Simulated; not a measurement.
# The band structure of LuCuS₂

LuCuS₂ (space group P3m1, No. 156), with a = 3.799 Å and c = 5.989 Å. These bands were taken from a PBEsol calculation by the program (a plane-wave cutoff of 420 eV and 9 × 9 × 6 k-points). Dots are the computed points. Zero is the top of the valence band.

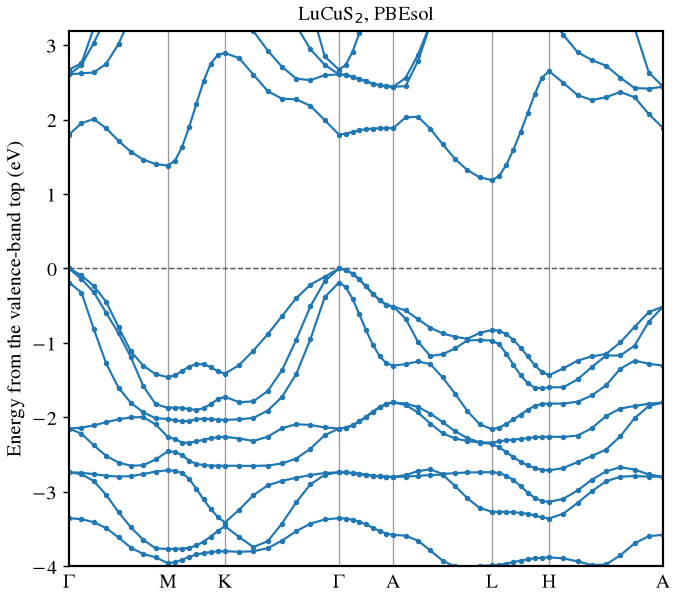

On the lines shown, the highest filled state is at Γ, the lowest empty one at L. The gap between them is 1.19 eV and indirect; the smallest vertical gap is 1.80 eV, at Γ. Gaps from PBEsol tend to fall short of measured ones, often by a third or more. The run says nothing on whether this crystal structure is the stable one.

What the underlying runs cost (PBEsol, LuCuS2, 4 atoms, k-mesh 9×9×6, cutoff 420 eV), all on 2 threads of AMD EPYC 9R45 (Zen 5), shared host:

| run | dense mesh | wall time |
| --- | --- | --- |
| cell relaxation | – | 6.3 s |
| SCF, dense-mesh levels and bands, from a saved state | 12×12×8 | 6.8 s |
